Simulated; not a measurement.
# Magnons of CsReF₆

CsReF₆ (space group R3̄, No. 148); a = 7.853 Å and c = 8.140 Å. Magnons computed with LDA, from exchange couplings between the atomic moments.

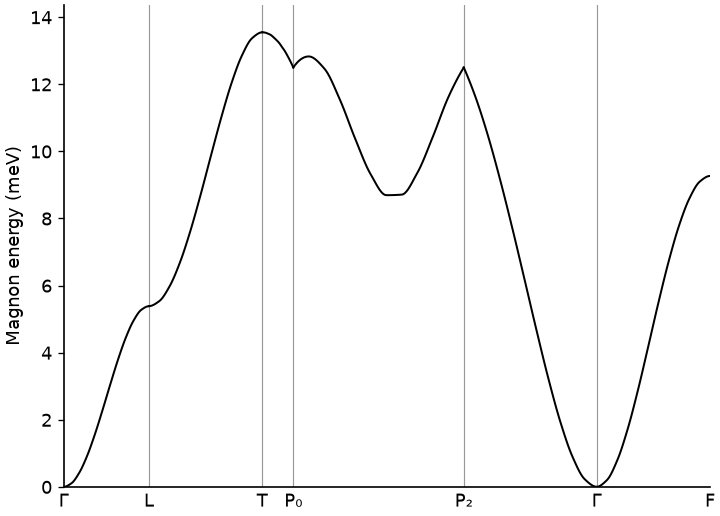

The order computed is ferromagnetic, with moments of 0.84 μB on Re. Of the magnetic orders that were compared for this material it has the lowest energy; the real crystal may still order differently. The one branch reaches up to 13.6 meV, at T. From Γ towards L the lowest branch starts as the square of the wavevector, as it should in a ferromagnet; the stiffness in that direction is about 36 meV Å². Spin–orbit coupling, which would open a small gap at Γ, and the damping by electron–hole excitations are left out. In a metal that damping can wash out the upper part of the spectrum.

Cost of the run (SCF, exchange couplings and bands, from a saved state, LDA, spin-polarised, CsReF6, 8 atoms, k-mesh 6×6×6, cutoff 420 eV): 7.4 min of wall time on 4 threads of Arm Neoverse V1, shared host. The earlier runs whose files it reads are not counted.
